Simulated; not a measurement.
**P3C: a trial structure relaxed**

Where does this trial cell of P3C go when cell and atoms are let free?

Computed with an electronic-structure code (DFT PBE, scalar-relativistic, plane waves, PAW, unless a step's input says otherwise).

### Step 1. The starting structure

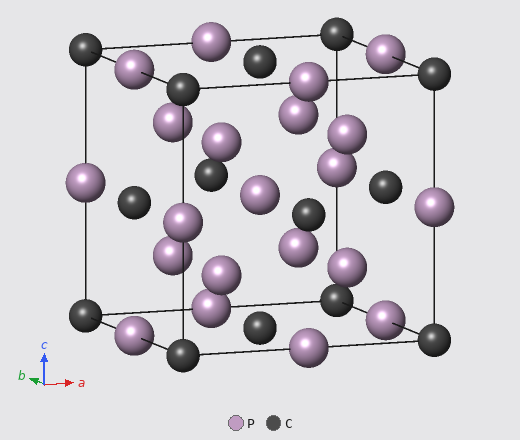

The starting structure, seen slightly off an axis (phosphorus pink, carbon dark grey). Atoms on the faces are drawn again on the opposite ones. The cell drawn here is the conventional one.

Coordinates:

```xyz
4
Lattice="0.0000 3.3674 3.3674 3.3674 0.0000 3.3674 3.3674 3.3674 0.0000" Properties=species:S:1:pos:R:3 pbc="T T T"
P     1.6837    1.6837    1.6837
P     5.0511    5.0511    5.0511
P     3.3674    3.3674    3.3674
C     0.0000    0.0000    0.0000
```

Recipe of the guess: species swapped into a database cell of Ta3Ru (Fm-3m, No. 225), with P on the Ta sites and C on the Ru sites. Lengths come from tabulated atomic sizes and are only a guess.

### Step 2. A first look at the guess

input.yaml

```yaml
crystal:
  lattice:
    - [0.0, 3.36742805, 3.36742805]
    - [3.36742805, 0.0, 3.36742805]
    - [3.36742805, 3.36742805, 0.0]
  atoms:
    - { symbol: P, position: [0.25, 0.25, 0.25] }
    - { symbol: P, position: [0.75, 0.75, 0.75] }
    - { symbol: P, position: [0.5, 0.5, 0.5] }
    - { symbol: C, position: [0.0, 0.0, 0.0] }
basis:
  ecutwfc: 420
kpoints:
  mp_grid: { grid: [4, 4, 4] }
hamiltonian:
  xc: pbe
scf:
  occupations: { method: gaussian, width: 0.1 }
  lower_state_search: "off"
output:
  forces: true
  stress: true
  eigenvalues: true
```

The run is started by

```sh
> dft run input.yaml --threads 1 --pin off --max-ram 2560MiB --backend cpu --events-out ev --progress --plain --runs-dir out
```

Log, cut to the lines that bear on the results:

```text
[...]
SCF converged after 6 iterations
Free energy (F): -2508.775198 eV
[...]
E sigma→0 (E₀):  -2508.757615 eV
Entropy (-TS):   -0.035165 eV (-8.791 meV/atom)
Fermi energy:    5.254481 eV
[...]
--- Forces (eV/Å), atoms counted from 1 ---
  atom   1  P      0.00000000     0.00000000    -0.00000000
  atom   2  P      0.00000000     0.00000000     0.00000000
  atom   3  P      0.00000000     0.00000000     0.00000000
  atom   4  C     -0.00000000     0.00000000    -0.00000000
[...]
--- Stress (GPa, compression-positive) ---
      -20.176742      -0.000000      -0.000000
        0.000000     -20.176742       0.000000
        0.000000       0.000000     -20.176742
  P = ⅓ Tr σ = -20.1767 GPa (-201.767 kbar)
--- Band table (eV; the first three rows and the last of 8) ---
  k-point 0: bands = ["-7.4770", "-2.4938", "-2.4443", "-0.5973", "3.2808", "3.2808", "3.2808", "3.3076", "3.3076", "3.3076", "4.2652", "4.2652", "4.2652", "9.5696"]
[...]
```

Run time: 1.4 s. Hardware: 1 thread of Intel Xeon at 2.70GHz, shared host; peak memory 0.31 GiB.

From the probe: pressure -20.2 GPa, largest force 0.00 eV/Å, gap on this mesh none (metal). A guess like this is first relaxed loosely on the coarse mesh.

### Step 3. Spin check on a coarse mesh

Edit input.yaml of step 2 so:

```diff
@@ -9,3 +9,3 @@
     - { symbol: P, position: [0.5, 0.5, 0.5] }
-    - { symbol: C, position: [0.0, 0.0, 0.0] }
+    - { symbol: C, position: [0.0, 0.0, 0.0], spin: 1.0 }
 basis:
@@ -23 +23,4 @@
   eigenvalues: true
+  populations: true
+magnetization:
+  spin_polarized: true
```

The run is started by

```sh
> dft run input.yaml --threads 1 --pin off --max-ram 2560MiB --backend cpu --events-out ev --progress --plain --runs-dir out
```

Log, cut to the lines that bear on the results:

```text
[...]
SCF converged after 20 iterations
Magnetization: 0.8094 μB (9.9047 up, 9.0953 down)
Absolute magnetization: 0.8094 μB (∫|ρ↑−ρ↓|, with the PAW one-centre terms)
Spin contamination: 0.0082 ħ² per cell (⟨S²⟩ above its minimum at these occupations)
[...]
--- Band table (eV; the first three rows and the last of 16) ---
  k-point 0 ↑: bands = ["-7.5581", "-2.6321", "-2.5516", "-0.6996", "3.2237", "3.2237", "3.2237", "3.2333", "3.2333", "3.2333", "4.1050", "4.1050", "4.1050", "9.4507"]
[...]
--- Löwdin populations: 4 sites ---
  site symbol       q [e]    m [muB]
     0      P      4.8176     0.1204
     1      P      4.8176     0.1204
     2      P      4.8635     0.1116
     3      C      4.3421     0.4434
  spilling = 0.008380 (of n_electrons = 19.000000)
```

Wall time 3.9 s (1 thread of Intel Xeon at 2.70GHz, shared host); peak memory 0.33 GiB.

By site:

```csv
atom,moment in the atom's sphere (μB),Löwdin electrons
P1,0.10,4.82
P2,0.10,4.82
P3,0.08,4.86
C4,0.38,4.34
```

The Löwdin counts miss 0.16 of the 19 electrons, which the atomic orbitals do not span, so they are no charges.

The same cell is solved with trial moments on C. The largest site moment that stays is 0.38 μB and the cell's total 0.81 μB. The workflow keeps spin only above 0.25 μB on a site, so spin is kept from here on.

### Step 4. A loose first relaxation

Edit input.yaml of step 3 so:

```diff
@@ -26 +26,6 @@
   spin_polarized: true
+relax:
+  adjacent_minimum: "off"
+  f_tol: 0.04
+  max_steps: 70
+  cell: { stress_tol: 0.4 }
```

The run is started by

```sh
> dft run input.yaml --threads 1 --pin off --max-ram 2560MiB --backend cpu --events-out ev --progress --plain --runs-dir out
```

Log:

```text
Warning: RAYON_NUM_THREADS=1 ignored (pool sized by the plan → 1); use --threads N
Engine: dft, x86_64-unknown-linux-gnu
Pseudopotentials: kind: paw
Pseudopotential: P, paw, valence charge 5, recommended cutoff 420 eV (normal), P.paw
Pseudopotential: C, paw, valence charge 4, recommended cutoff 420 eV (normal), C.paw
Functional definition: PBE
  parameter kappa = 0.804
  parameter beta = 0.06672455060314922
  exchange = pbe_x(kappa = kappa, mu = beta*pi^2/3)
  correlation = pbe_c(beta = beta)
Crystal: 4 atoms, lattice volume = 76.370 Å³
Basis set: ecut = 420 eV, 1459 PW (Γ), exchange–correlation on 64×64×64 points (8 copies of the dense FFT grid, shifted against one another)
Bands: 14, of which v1, the nominal top of the filled ones, is band 10 counted from 1 (9 counted from 0)
Symmetry: 48 space group operations
Space group: Fm-3m (ITA 225), of the structure as read, at distance tolerance 4.2e-5 Å
Magnetic group: BNS 225.116 (UNI 1618), of the structure as read, at distance tolerance 4.2e-5 Å
k-points: 8 of 64
Non-local potential: P, projectors of the file, l = 0: 2, l = 1: 2, l = 2: 2
Non-local potential: C, projectors of the file, l = 0: 2, l = 1: 2, l = 2: 1
PAW form: soft (Blöchl's): semilocal exchange-correlation on the pseudo side does not see the compensation charge
PAW one-centre angular grid: P, 110 points (default); XC on 64 Gauss nodes
PAW one-centre angular grid: C, 110 points (default); XC on 64 Gauss nodes
Starting moments: Σ|m| = 1 μB on 1 of 4 sites
Initial wavefunctions: pseudopotential atomic-orbital guess
Functional: x = pbe(κ = 0.804, μ = 0.2195149727645171), c = pbe(β = 0.06672455060314922)
SCF iter   1: F=—  HF=-2508.950924 eV  |F-HF|=—  |Δ(HF+E_count)|=         —  Δρ=1.61e-2 (↑1.42e-2 ↓1.61e-2)  dr2=1.51e0  dr2_m=1.00e-2  M=1.267 μB ∫|m|=1.267 μB  β_m=0.30  ethr=3.10e-3  ⟨swp⟩=6.8  Hψ=1348  notcnv=0
preconditioner: auto → Kerker (q_TF=auto, 2.164 Å⁻¹)  [metal: Δε(μ)=0.027 eV  Ē_g=6.658 eV  σ=0.100 eV  W_gap=0.15  n_scr=14 (ndim 8)  ℏωp=18.5 eV  f_vac=0.000  D(μ)=4.21/eV (n_scr^D=50)]
spin=Collinear: Kerker preconditioning applied to the charge; magnetization (m = ρ↑ − ρ↓) channel mixes plain (no charge-response kernel on spin).
SCF iter   2: F=—  HF=-2508.787517 eV  |F-HF|=—  |Δ(HF+E_count)|=   1.63e-1  Δρ=7.64e-3 (↑6.98e-3 ↓7.64e-3)  dr2=1.32e-1  dr2_m=1.00e-2  M=1.165 μB ∫|m|=1.165 μB  β_m=0.30  ethr=3.10e-3  ⟨swp⟩=1.9  Hψ=394  notcnv=0  defer=2
SCF iter   3: F=—  HF=-2508.777270 eV  |F-HF|=—  |Δ(HF+E_count)|=   1.02e-2  Δρ=5.73e-3 (↑5.73e-3 ↓5.59e-3)  dr2=6.81e-2  dr2_m=7.65e-3  M=1.150 μB ∫|m|=1.150 μB  β_m=0.30  ethr=6.95e-4  ⟨swp⟩=1.3  Hψ=232  notcnv=0  defer=5
SCF iter   4: F=—  HF=-2508.764682 eV  |F-HF|=—  |Δ(HF+E_count)|=   1.26e-2  Δρ=2.80e-3 (↑2.80e-3 ↓2.74e-3)  dr2=3.76e-4  dr2_m=5.11e-3  M=1.126 μB ∫|m|=1.126 μB  β_m=0.30  ethr=3.59e-4  ⟨swp⟩=2.7  Hψ=434  notcnv=0  defer=5
SCF iter   5: F=—  HF=-2508.767563 eV  |F-HF|=—  |Δ(HF+E_count)|=   2.88e-3  Δρ=2.52e-3 (↑2.52e-3 ↓2.29e-3)  dr2=2.15e-4  dr2_m=3.94e-3  M=1.118 μB ∫|m|=1.118 μB  β_m=0.30  ethr=1.98e-6  ⟨swp⟩=2.9  Hψ=436  notcnv=0  defer=5
SCF iter   6: F=—  HF=-2508.769956 eV  |F-HF|=—  |Δ(HF+E_count)|=   2.39e-3  Δρ=2.16e-3 (↑1.86e-3 ↓2.16e-3)  dr2=2.02e-4  dr2_m=2.81e-3  M=1.114 μB ∫|m|=1.114 μB  β_m=0.30  ethr=1.13e-6  ⟨swp⟩=2.1  Hψ=379  notcnv=0  defer=5
SCF iter   7: F=—  HF=-2508.771629 eV  |F-HF|=—  |Δ(HF+E_count)|=   1.67e-3  Δρ=1.98e-3 (↑1.98e-3 ↓1.73e-3)  dr2=9.40e-5  dr2_m=2.40e-3  M=1.103 μB ∫|m|=1.103 μB  β_m=0.30  ethr=1.06e-6  ⟨swp⟩=2.1  Hψ=334  notcnv=0  defer=5
SCF iter   8: F=—  HF=-2508.772943 eV  |F-HF|=—  |Δ(HF+E_count)|=   1.31e-3  Δρ=1.76e-3 (↑1.76e-3 ↓1.54e-3)  dr2=6.89e-5  dr2_m=1.90e-3  M=1.094 μB ∫|m|=1.094 μB  β_m=0.30  ethr=4.95e-7  ⟨swp⟩=2.1  Hψ=355  notcnv=0  defer=5
SCF iter   9: F=—  HF=-2508.773958 eV  |F-HF|=—  |Δ(HF+E_count)|=   1.02e-3  Δρ=1.55e-3 (↑1.55e-3 ↓1.40e-3)  dr2=3.13e-5  dr2_m=1.52e-3  M=1.086 μB ∫|m|=1.086 μB  β_m=0.30  ethr=3.62e-7  ⟨swp⟩=2.1  Hψ=345  notcnv=0  defer=5
SCF iter  10: F=—  HF=-2508.774765 eV  |F-HF|=—  |Δ(HF+E_count)|=   8.06e-4  Δρ=1.38e-3 (↑1.20e-3 ↓1.38e-3)  dr2=4.60e-5  dr2_m=1.16e-3  M=1.079 μB ∫|m|=1.079 μB  β_m=0.30  ethr=1.65e-7  ⟨swp⟩=2.4  Hψ=383  notcnv=0  defer=5
Mixer restart at iter 10: flushing history
spin-set hold released at iteration 10 (site moments contracting): the magnetisation degrees of freedom join the quasi-Newton model from the next iteration; the mixer history was flushed
SCF iter  11: F=—  HF=-2508.775386 eV  |F-HF|=—  |Δ(HF+E_count)|=   6.21e-4  Δρ=1.24e-3 (↑1.24e-3 ↓1.17e-3)  dr2=7.85e-6  dr2_m=1.01e-3  M=1.069 μB ∫|m|=1.069 μB  β_m=0.65  ethr=1.65e-7  ⟨swp⟩=2.0  Hψ=346  notcnv=0  defer=5
SCF iter  12: F=—  HF=-2508.776728 eV  |F-HF|=—  |Δ(HF+E_count)|=   1.34e-3  Δρ=9.37e-4 (↑8.64e-4 ↓9.37e-4)  dr2=1.37e-5  dr2_m=5.67e-4  M=1.044 μB ∫|m|=1.044 μB  β_m=0.13  ethr=4.13e-8  ⟨swp⟩=3.1  Hψ=452  notcnv=0  defer=5
SCF iter  13: F=—  HF=-2508.777231 eV  |F-HF|=—  |Δ(HF+E_count)|=   5.03e-4  Δρ=8.04e-4 (↑7.68e-4 ↓8.04e-4)  dr2=6.25e-6  dr2_m=4.32e-4  M=1.028 μB ∫|m|=1.028 μB  β_m=0.31  ethr=4.13e-8  ⟨swp⟩=2.0  Hψ=420  notcnv=0  defer=5
SCF iter  14: F=—  HF=-2508.778245 eV  |F-HF|=—  |Δ(HF+E_count)|=   1.01e-3  Δρ=5.35e-4 (↑5.13e-4 ↓5.35e-4)  dr2=5.78e-6  dr2_m=1.91e-4  M=0.982 μB ∫|m|=0.982 μB  β_m=0.64  ethr=3.29e-8  ⟨swp⟩=3.0  Hψ=465  notcnv=0  defer=5
SCF iter  15: F=—  HF=-2508.779221 eV  |F-HF|=—  |Δ(HF+E_count)|=   9.76e-4  Δρ=1.55e-4 (↑1.28e-4 ↓1.55e-4)  dr2=4.11e-6  dr2_m=1.36e-5  M=0.871 μB ∫|m|=0.871 μB  β_m=0.88  ethr=3.04e-8  ⟨swp⟩=3.7  Hψ=569  notcnv=0  defer=5
SCF iter  16: F=—  HF=-2508.779313 eV  |F-HF|=—  |Δ(HF+E_count)|=   9.15e-5  Δρ=5.34e-5 (↑5.34e-5 ↓4.83e-5)  dr2=4.73e-7  dr2_m=1.73e-6  M=0.826 μB ∫|m|=0.826 μB  β_m=0.94  ethr=2.16e-8  ⟨swp⟩=2.9  Hψ=462  notcnv=0  defer=5
SCF iter  17: F=—  HF=-2508.779321 eV  |F-HF|=—  |Δ(HF+E_count)|=   7.88e-6  Δρ=2.84e-5 (↑1.13e-5 ↓2.84e-5)  dr2=6.35e-7  dr2_m=2.62e-7  M=0.808 μB ∫|m|=0.808 μB  β_m=0.97  ethr=2.49e-9  ⟨swp⟩=3.1  Hψ=466  notcnv=0  defer=5
SCF iter  18: F=—  HF=-2508.779322 eV  |F-HF|=—  |Δ(HF+E_count)|=   8.50e-7  Δρ=9.89e-6 (↑9.89e-6 ↓3.68e-6)  dr2=1.52e-7  dr2_m=2.42e-8  M=0.810 μB ∫|m|=0.810 μB  β_m=0.96  ethr=2.49e-9  ⟨swp⟩=2.1  Hψ=383  notcnv=0  defer=5
iter 19 did not close the SCF: its close was put off for a magnetic moment that had not settled (scf_convergence_deferred on its scf_iter line)
SCF iter  19: F=-2508.779322 eV  HF=-2508.779322 eV  |F-HF|=2.01e-9  |Δ(HF+E_count)|=   3.45e-8  Δρ=1.54e-6 (↑1.54e-6 ↓1.20e-6)  dr2=3.91e-9  dr2_m=8.47e-10  M=0.810 μB ∫|m|=0.810 μB  β_m=0.98  ethr=5.26e-10  ⟨swp⟩=7.7  Hψ=1140  notcnv=0
SCF iter  20: F=-2508.779322 eV  HF=-2508.779322 eV  |F-HF|=1.58e-9  |Δ(HF+E_count)|=   2.21e-9  Δρ=6.40e-7 (↑6.29e-7 ↓6.40e-7)  dr2=1.91e-9  dr2_m=4.27e-11  M=0.809 μB ∫|m|=0.809 μB  ethr=2.06e-11  ⟨swp⟩=2.0  Hψ=699  notcnv=0
SCF 1 converged in 20 iterations: F = -2508.779322 eV  dr2 = 1.91e-9
relax step   1: F+E_penalty+E_count = -2508.77932172 eV  Δ(F+E_penalty+E_count) = +0.000e0 eV  max|allowed force component| = 9.252e-18 eV/Å  Δτ_max = 0.0000 Å  P = -19.617 GPa  Ω = 76.370 Å³  (20 SCF iters, dr2 threshold 1.00e-7 eV, accepted)
[... 27 lines left out ...]
relax step   2: F+E_penalty+E_count = -2510.15287905 eV  Δ(F+E_penalty+E_count) = -1.374e0 eV  max|allowed force component| = 1.897e-16 eV/Å  Δτ_max = 0.0000 Å  P = -20.704 GPa  Ω = 65.737 Å³  energy of the carried Pulay correction = +4.858e-3 eV  (14 SCF iters, dr2 threshold 4.00e-7 eV, accepted)
[... 17 lines left out ...]
relax step   3: F+E_penalty+E_count = -2511.29012405 eV  Δ(F+E_penalty+E_count) = -1.137e0 eV  max|allowed force component| = 6.708e-17 eV/Å  Δτ_max = 0.0000 Å  P = -15.664 GPa  Ω = 56.139 Å³  energy of the carried Pulay correction = +9.916e-3 eV  (9 SCF iters, dr2 threshold 4.00e-7 eV, accepted)
[... 17 lines left out ...]
relax step   4: F+E_penalty+E_count = -2511.77584298 eV  Δ(F+E_penalty+E_count) = -4.857e-1 eV  max|allowed force component| = 1.156e-16 eV/Å  Δτ_max = 0.0000 Å  P = +0.464 GPa  Ω = 47.524 Å³  energy of the carried Pulay correction = +1.512e-2 eV  (9 SCF iters, dr2 threshold 4.00e-7 eV, accepted)
[... 15 lines left out ...]
relax step   5: F+E_penalty+E_count = -2511.77595906 eV  Δ(F+E_penalty+E_count) = -1.161e-4 eV  max|allowed force component| = 9.252e-17 eV/Å  Δτ_max = 0.0000 Å  P = -0.040 GPa  Ω = 47.697 Å³  energy of the carried Pulay correction = +1.501e-2 eV  (7 SCF iters, dr2 threshold 4.00e-7 eV, accepted)
[... 11 lines left out ...]
relax step   6: F+E_penalty+E_count = -2511.77253234 eV  Δ(F+E_penalty+E_count) = +3.427e-3 eV  max|allowed force component| = 1.041e-16 eV/Å  Δτ_max = 0.0000 Å  P = -0.140 GPa  Ω = 47.697 Å³  stress off target by 1.40e-1 GPa  SCF on the basis re-selected at this cell (its energy is not comparable with the rows above)  (5 SCF iters)
basis re-selected at this cell: Δ(F+E_penalty+E_count) = +3.427e-3 eV, ΔP = -0.099 GPa vs the last step (what re-selecting the basis moved, of the pressure what is left beyond the Pulay correction that the steps carried, after the strain that the cell walked since its last selection, with what the two solves' SCF thresholds leave and, on support functions, any second-order correction that the steps lacked; it is no measure of the basis error at this ecutwfc). The dense FFT grid was sized anew with the basis: this SCF ran on 30×30×30 points, the steps before it on 32×32×32, so part of this shift can come from that change (see relax.cell in the input reference). This SCF's stress stands 1.40e-1 GPa from its target on what of the cell is left free (relax.cell.stress_tol is 4.00e-1 GPa) and its largest allowed force component is 1.04e-16 eV/Å (relax.f_tol is 4.00e-2 eV/Å): within both
SCF converged after 5 iterations
Magnetization: -0.0000 μB (9.5000 up, 9.5000 down)
Absolute magnetization: 0.0000 μB (∫|ρ↑−ρ↓|, with the PAW one-centre terms)
Spin contamination: 0.0000 ħ² per cell (⟨S²⟩ above its minimum at these occupations)
Per-site moments (μB) at R_I (Å): [(4.205105589189326e-8, 1.0282717950482583), (4.205105592659936e-8, 1.0282717950482578), (-5.636629449514839e-8, 1.0282717950482578), (-8.79260079301559e-8, 1.028271795048258)]
Free energy (F): -2511.772532 eV
Harris-Foulkes:  -2511.772532 eV  (|F-HF|=1.47e-9)
Internal energy: -2511.769687 eV  (E = F + TS)
E sigma→0 (E₀):  -2511.771110 eV
Entropy (-TS):   -0.002846 eV (-0.711 meV/atom)
Fermi energy:    12.069010 eV
--- Per-component energies (eV) ---
  E_band       = 98.499027
  E_kinetic    = 291.488585
  E_local      = -85.998383  (includes V_loc(G=0)·N_el)
  E_nonlocal   = 127.929000
  E_hartree    = 16.552004
  E_xc         = -231.856676
  E_vxc        = -241.460971  (∫ρ·V_xc dr)
  E_paw        = -1804.891758  (= ΣΔE_a)
  E_vpaw       = -26.563180  (= ΣTr[D̂ρ^β])
  E_aug_tail   = 0.000012  (compensation charges beyond the density's cutoff)
  E_ewald      = -824.992469
  E_smearing   = -0.002846  (= −TS)
  E_closure    = -0.000000  (closes the sum)
  Σ components = -2511.772532   (vs F -2511.772532, Δ=0.00e0)
--- Forces (eV/Å), atoms counted from 1 ---
  atom   1  P      0.00000000     0.00000000     0.00000000
  atom   2  P     -0.00000000    -0.00000000    -0.00000000
  atom   3  P      0.00000000    -0.00000000     0.00000000
  atom   4  C     -0.00000000     0.00000000     0.00000000
  max |Σ_I F_I| component: 3.70e-17 eV/Å
--- Stress (GPa, compression-positive) ---
       -0.139671      -0.000000      -0.000000
       -0.000000      -0.139671      -0.000000
       -0.000000      -0.000000      -0.139671
  P = ⅓ Tr σ = -0.1397 GPa (-1.397 kbar)
--- Band table (eV; the first three rows and the last of 16) ---
  k-point 0 ↑: bands = ["-5.3503", "4.4050", "4.9556", "7.7241", "7.7241", "7.7241", "7.7784", "7.7784", "7.7784", "8.8407", "9.6271", "9.6271", "9.6271", "15.1890"]
  k-point 1 ↑: bands = ["-4.5715", "1.5020", "4.0452", "6.0194", "6.4726", "6.4726", "8.1597", "8.1597", "8.3781", "10.4700", "10.4700", "13.1080", "13.6758", "16.5922"]
  k-point 2 ↑: bands = ["-2.4826", "-1.9962", "4.2620", "4.4837", "6.4201", "6.4201", "6.9442", "6.9442", "11.7472", "12.0215", "13.5798", "13.5798", "15.1652", "15.1652"]
  k-point 7 ↓: bands = ["-0.5404", "-0.2783", "-0.2783", "0.2418", "7.1563", "7.9907", "7.9907", "8.2309", "13.1837", "13.1837", "14.0538", "14.8230", "16.1585", "16.2500"]
--- Relaxed structure (5 steps of the walk, 5 accepted, 1 SCFs on fresh bases) ---
  F+E_penalty+E_count = -2511.77253234 eV   max|allowed force component| = 1.041e-16 eV/Å   (the final SCF, on the basis selected at the relaxed cell)
  cell:  # Å, volume = 47.6969 Å³
    - [2.2164868327995127e-33, 2.8784145341634497, 2.8784145341634497]
    - [2.8784145341634497, 2.445778577299953e-33, 2.8784145341634497]
    - [2.8784145341634497, 2.8784145341634497, 6.369215041119489e-34]
  atoms:
    - { symbol: P, position: [0.25, 0.25, 0.25] }
    - { symbol: P, position: [0.75, 0.75, 0.75] }
    - { symbol: P, position: [0.5, 0.5, 0.5] }
    - { symbol: C, position: [1.9965387995099245e-34, -3.1225241276930675e-34, -1.898983192372364e-35] }
--- Löwdin populations: 4 sites ---
  site symbol       q [e]    m [muB]
     0      P      4.6542     0.0000
     1      P      4.6542     0.0000
     2      P      4.7521    -0.0000
     3      C      4.5741    -0.0000
  spilling = 0.019236 (of n_electrons = 19.000000)
```

Run time: 16 s. Hardware: 1 thread of Intel Xeon at 2.70GHz, shared host; peak memory 0.35 GiB.

Relaxation path:

| step | energy from step 1 (eV/cell) | largest force component (eV/Å) | pressure (GPa) | volume (Å³) |
| --- | --- | --- | --- | --- |
| 1 | 0.0000 | 0.0000 | -19.62 | 76.37 |
| 2 | -1.3736 | 0.0000 | -20.70 | 65.74 |
| 3 | -2.5108 | 0.0000 | -15.66 | 56.14 |
| 4 | -2.9965 | 0.0000 | 0.46 | 47.52 |
| 5 | -2.9966 | 0.0000 | -0.04 | 47.70 |
| 6 | -2.9932 | 0.0000 | -0.14 | 47.70 |

Step 1 is the start. Step 6 repeats the geometry before it on a plane-wave basis chosen anew for that cell, so its energy need not be comparable with the rows above.

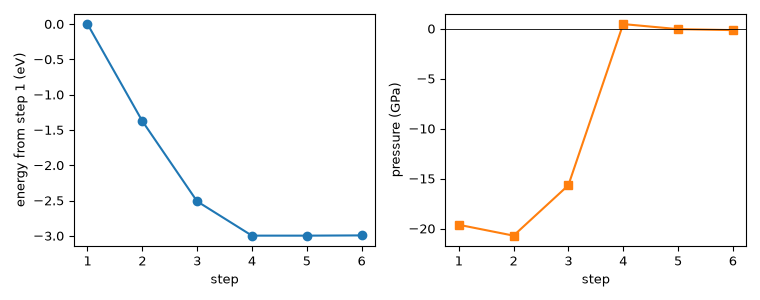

Energy and pressure along the relaxation.

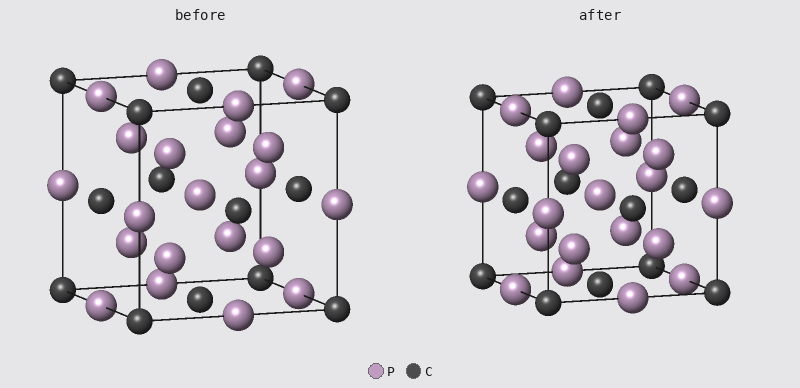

The structure before (left) and after (right) the relaxation, drawn at the same scale.

Lengths and angles in the start's conventional setting:

|  | before | after | change |
| --- | --- | --- | --- |
| a (Å) | 6.735 | 5.757 | -14.5 % |
| b (Å) | 6.735 | 5.757 | -14.5 % |
| c (Å) | 6.735 | 5.757 | -14.5 % |
| volume (Å³/atom) | 19.09 | 11.92 | -37.5 % |
| shortest distance (Å) | 2.916 | 2.493 | -14.5 % |
| space group (0.01 Å) | Fm-3m | Fm-3m | same |

The run keeps the 48 symmetry operations of the start, so it could not have lowered the symmetry.

Per atom:

```csv
atom,Löwdin electrons
P1,4.65
P2,4.65
P3,4.75
C4,4.57
```

The Löwdin counts miss 0.37 of the 19 electrons, which the atomic orbitals do not span, so they are no charges.

[end of part 1 of 3]
